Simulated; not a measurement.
## Run report: BP, field-gradient calculation

The run: field-gradient calculation of BP (2 atoms in the cell). Method and program: DFT, PBE, plane waves, PAW, no spin polarisation (unnamed code).

The structure derives from an entry of the Crystallography Open Database. Figures and captions count atoms from 1; the log counts them from 0 in places.

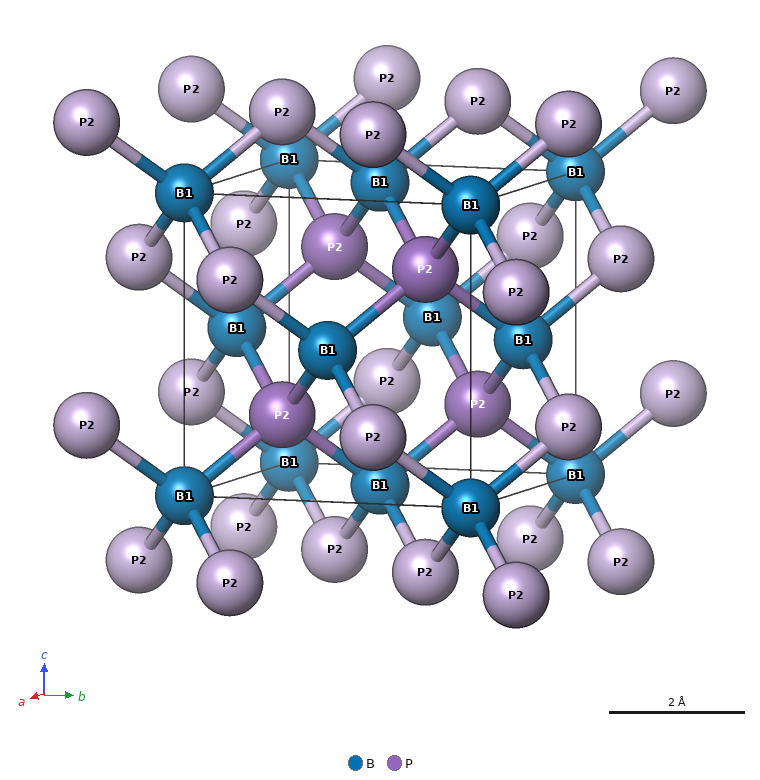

The structure (ball-and-stick view of the cell 4 times as large as that of the calculation, set on its symmetry axes, seen slightly off an axis; neighbours outside the cell are drawn fainter; atoms are numbered from 1 in the order of the input).

## The input
```yaml
crystal:
  lattice:
    - [0.0, 2.269, 2.269]
    - [2.269, 0.0, 2.269]
    - [2.269, 2.269, 0.0]
  atoms:
    - { symbol: B, position: [0.0, 0.0, 0.0] }
    - { symbol: P, position: [0.25, 0.25, 0.25] }
kpoints:
  mp_grid: { grid: [16, 16, 16] }
scf:
  occupations: { method: fermi_dirac, width: 0.02 }
hamiltonian:
  xc: pbe
  pseudopotentials: { kind: paw, source: jth }
output:
  forces: true
  stress: true
  populations: true
  efg: { quadrupole_moments_barn: { B: 0.04059 }, contact_densities: true }
basis:
  xc_grid: 2
```

Hardware: 1 thread of Intel Xeon (Granite Rapids), 64 GiB of memory available, shared host.

Command:
```bash
dft run input.yaml --threads 1 --pin off --max-ram 3072MiB --backend cpu --events-out ev --progress --plain --runs-dir out
```

## Log
```
Warning: [file] the checks of this B dataset prove no rule for summing its radial tables, as where they were carried onto another mesh than they were made on, and Gregory's rule is taken, under which a leading mesh point left out moves its sums only by what lay on the interval it spanned. That does not make them correct, and they differ from Quantum ESPRESSO's on this file; a re-export a fraction of a mesh step off can move them. hamiltonian.pseudopotentials.radial_quadrature: simpson_from_first_knot sums it by `pw.x`'s rule; on a PAW file no value gives `pw.x`'s numbers. What more to know: hamiltonian.pseudopotentials.radial_quadrature, in the input reference
Warning: [file] the checks of this P dataset prove no rule for summing its radial tables, as where they were carried onto another mesh than they were made on, and Gregory's rule is taken, under which a leading mesh point left out moves its sums only by what lay on the interval it spanned. That does not make them correct, and they differ from Quantum ESPRESSO's on this file; a re-export a fraction of a mesh step off can move them. hamiltonian.pseudopotentials.radial_quadrature: simpson_from_first_knot sums it by `pw.x`'s rule; on a PAW file no value gives `pw.x`'s numbers. What more to know: hamiltonian.pseudopotentials.radial_quadrature, in the input reference
Engine: dft, x86_64-unknown-linux-gnu
Pseudopotentials: kind: paw
Pseudopotential: B, paw, valence charge 3, recommended cutoff 630 eV (normal), B.paw
Pseudopotential: P, paw, valence charge 5, recommended cutoff 840 eV (normal), P.paw
Functional definition: PBE
  parameter kappa = 0.804
  parameter beta = 0.06672455060314922
  exchange = pbe_x(kappa = kappa, mu = beta*pi^2/3)
  correlation = pbe_c(beta = beta)
Crystal: 2 atoms, lattice volume = 23.363 Å³
Basis set: ecut = 840 eV, 1291 PW (Γ), exchange–correlation on 64×64×64 points (8 copies of the dense FFT grid, shifted against one another)
Bands: 8, of which v1, the nominal top of the filled ones, is band 4 counted from 1 (3 counted from 0)
Symmetry: 24 space group operations
Space group: F-43m (ITA 216), of the structure as read, at distance tolerance 2.9e-5 Å
k-points: 145 of 4096 (time reversal used)
Non-local potential: B, projectors of the file, l = 0: 2, l = 1: 2
Non-local potential: P, projectors of the file, l = 0: 2, l = 1: 2
PAW form: soft (Blöchl's): semilocal exchange-correlation on the pseudo side does not see the compensation charge
PAW one-centre angular grid: B, 110 points (default); XC on 64 Gauss nodes
PAW one-centre angular grid: P, 110 points (default); XC on 89 of its mesh's 817 points in the sphere
Initial density: superposition of atomic densities (chi_scale 0.1, normalization cell, long waves kept (reshape's long-wave potential 0.00 eV rms))
Initial wavefunctions: pseudopotential atomic-orbital guess
Functional: x = pbe(κ = 0.804, μ = 0.2195149727645171), c = pbe(β = 0.06672455060314922)
SCF iter   1: F=—  HF=-913.021823 eV  |F-HF|=—  |Δ(HF+E_count)|=         —  Δρ=9.13e-2  dr2=2.18e0  ethr=3.10e-3  ⟨swp⟩=9.4  Hψ=14734  notcnv=0
preconditioner: auto → none  [insulator: Δε(μ)=1.945 eV  Ē_g=12.932 eV  σ=0.020 eV  W_gap=1.00  n_scr=0 (ndim 8)  ℏωp=21.7 eV  f_vac=0.000  D(μ)=0.00/eV (n_scr^D=0)  ε∞_Penn≈3.8]
SCF iter   2: F=—  HF=-912.377328 eV  |F-HF|=—  |Δ(HF+E_count)|=   6.44e-1  Δρ=3.01e-2  dr2=1.54e-1  ethr=3.10e-3  ⟨swp⟩=2.8  Hψ=3531  notcnv=0
SCF iter   3: F=—  HF=-912.349516 eV  |F-HF|=—  |Δ(HF+E_count)|=   2.78e-2  Δρ=1.17e-2  dr2=2.02e-2  ethr=1.92e-3  ⟨swp⟩=3.0  Hψ=2272  notcnv=0
SCF iter   4: F=—  HF=-912.349099 eV  |F-HF|=—  |Δ(HF+E_count)|=   4.17e-4  Δρ=1.49e-3  dr2=2.48e-4  ethr=2.52e-4  ⟨swp⟩=3.0  Hψ=2190  notcnv=0
SCF iter   5: F=—  HF=-912.349224 eV  |F-HF|=—  |Δ(HF+E_count)|=   1.25e-4  Δρ=9.37e-5  dr2=9.48e-7  ethr=3.10e-6  ⟨swp⟩=2.2  Hψ=1739  notcnv=0
SCF iter   6: F=—  HF=-912.349229 eV  |F-HF|=—  |Δ(HF+E_count)|=   4.82e-6  Δρ=1.20e-5  dr2=1.83e-8  ethr=1.25e-9  ⟨swp⟩=9.3  Hψ=8628  notcnv=0
SCF iter   7: F=-912.349229 eV  HF=-912.349229 eV  |F-HF|=1.23e-10  |Δ(HF+E_count)|=   2.39e-8  Δρ=1.09e-6  dr2=3.36e-10  ethr=2.28e-10  ⟨swp⟩=3.0  Hψ=4348  notcnv=0
SCF 1 converged in 7 iterations: F = -912.349229 eV  dr2 = 3.36e-10
  greatest PAW one-centre occupation: 0.335 electrons in one spin orbital (limit 2), on the P atom at site 1 (counted from 0), in its partial waves of l = 0
SCF converged after 7 iterations
Free energy (F): -912.349229 eV
Harris-Foulkes:  -912.349229 eV  (|F-HF|=1.23e-10)
Internal energy: -912.349229 eV  (E = F + TS)
E sigma→0 (E₀):  -912.349229 eV
Fermi energy:    9.863875 eV
--- Per-component energies (eV) ---
  E_band       = 22.031918
  E_kinetic    = 118.954345
  E_local      = -73.544243  (includes V_loc(G=0)·N_el)
  E_nonlocal   = 53.491692
  E_hartree    = 17.137543
  E_xc         = -93.413804
  E_vxc        = -105.717979  (∫ρ·V_xc dr)
  E_paw        = -649.483225  (= ΣΔE_a)
  E_vpaw       = -5.426847  (= ΣTr[D̂ρ^β])
  E_aug_tail   = -0.000020  (compensation charges beyond the density's cutoff)
  E_ewald      = -285.491518
  E_smearing   = -0.000000  (= −TS)
  E_closure    = 0.000000  (closes the sum)
  Σ components = -912.349229   (vs F -912.349229, Δ=0.00e0)
--- Forces (eV/Å), atoms counted from 1 ---
  atom   1  B      0.00000000    -0.00000000     0.00000000
  atom   2  P     -0.00000000    -0.00000000     0.00000000
  max |Σ_I F_I| component: 1.34e-16 eV/Å
--- Stress (GPa, compression-positive) ---
        1.127502       0.000000      -0.000000
       -0.000000       1.127502       0.000000
        0.000000       0.000000       1.127502
  P = ⅓ Tr σ = 1.1275 GPa (11.275 kbar)
--- PAW observables at the nuclei: V_zz in 10²¹ V/m², potentials from the cell's mean, atoms counted from 1 ---
  atom   1  B  V_zz =    -0.000000   η = 0.0000   by run symmetry: forbidden   C_q = -0.0000 MHz
            electrostatic potential = -326.102599 V   contact ρ = 486.400441 e/Å³
  atom   2  P  V_zz =    +0.000000   η = 0.0000   by run symmetry: forbidden
            electrostatic potential = -1495.183414 V   contact ρ = 16108.321375 e/Å³
--- Band table (eV; the first three rows and the last of 145) ---
  k-point 0: bands = ["-6.2148", "9.2494", "9.2494", "9.2494", "12.6489", "12.6489", "12.6489", "16.6172"]
  k-point 1: bands = ["-6.1443", "8.6689", "9.1235", "9.1235", "12.8224", "12.8224", "12.8834", "16.8273"]
  k-point 2: bands = ["-5.9337", "7.3951", "8.8215", "8.8215", "13.1798", "13.2394", "13.2394", "17.4068"]
  k-point 144: bands = ["-1.0855", "1.1887", "3.5749", "3.7793", "14.5755", "16.0097", "16.4837", "16.6892"]
--- Löwdin populations: 2 sites ---
  site symbol       q [e]
     0      B      3.6254
     1      P      4.3185
  spilling = 0.007006 (of n_electrons = 8.000000)
```

## File populations.tsv
```
# site	symbol	l	j	q
# orbitals = lowdin
# n_electrons = 8.000000
# spilling = 0.007006
0	B	0_2S	-	0.905066
0	B	1_2P	-	2.720360
1	P	0_3S	-	1.166087
1	P	1_3P	-	3.152436
```

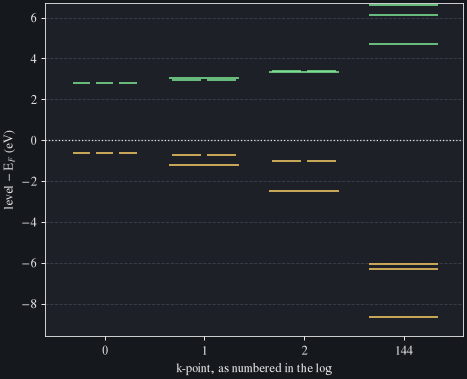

Kohn–Sham levels near the Fermi level (dotted) at the few k-points that the log prints; levels within 0.02 eV of each other stand side by side. Among these points the highest filled and lowest empty levels are 3.40 eV apart; the gap on the full mesh, 1.25 eV, has an edge at a point that isn't printed.

## Results in brief

```json
{"quantity": "outcome", "value": "converged"}
{"quantity": "space group (tolerance 0.01 Å)", "value": "F-43m (216)"}
{"quantity": "electrons treated", "value": "8"}
{"quantity": "free energy", "value": "−912.3492 eV"}
{"quantity": "Fermi energy", "value": "9.864 eV"}
{"quantity": "gap on the k-point mesh", "value": "1.25 eV"}
{"quantity": "pressure", "value": "1.13 GPa"}
{"quantity": "field gradient V_zz (10²¹ V/m²)", "value": "zero at all sites"}
{"quantity": "largest force (length of the vector)", "value": "under 0.001 eV/Å"}
{"quantity": "wall time", "value": "5.9 s"}
{"quantity": "peak memory", "value": "0.42 GiB"}
```

## Notes

Settings chosen away from the usual ones: hamiltonian.pseudopotentials = {"kind": "paw", "source": "jth"}, basis.xc_grid = 2.
